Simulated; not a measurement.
# Which band structure is which?

BaS and BaTe in one structure type (Fm3̄m), both calculated with the PBEsol functional and spin–orbit coupling. They differ in one element alone, S and Te, which stand in one column of the periodic table. Each panel has its zero at its own valence-band top.

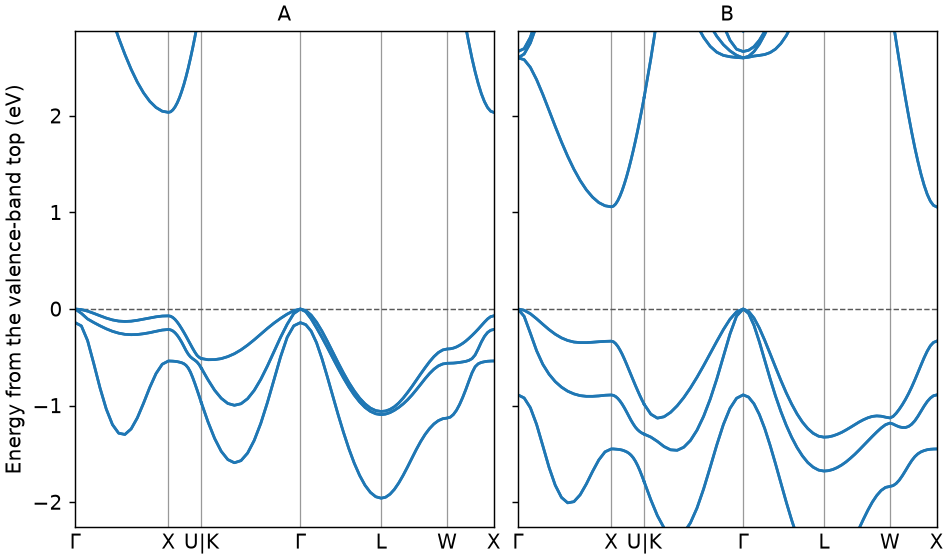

**Which panel shows which compound? The gap falls down the column in these runs.**

A is BaS and B is BaTe.

| compound | a (Å) | gap on the path (eV) | kind | valence top | conduction bottom |
| --- | --- | --- | --- | --- | --- |
| BaS | 6.39 | 2.04 | indirect | Γ | X |
| BaTe | 6.82 | 1.06 | indirect | Γ | X |

Both gaps are indirect on this path. Spin–orbit coupling is included.

Measured cost of the runs behind these results (SCF, bands and DOS, PBEsol, spin-orbit, 2 atoms, k-mesh 8×8×8, cutoff 420 eV), on shared hosts:

| formula | dense mesh | hardware | wall time |
| --- | --- | --- | --- |
| BaS | 14×14×14 | 4 threads of Intel Xeon at 2.60GHz (Ice Lake) | 16 s |
| BaTe | 12×12×12 | 2 threads of Arm Neoverse V2 | 69 s |
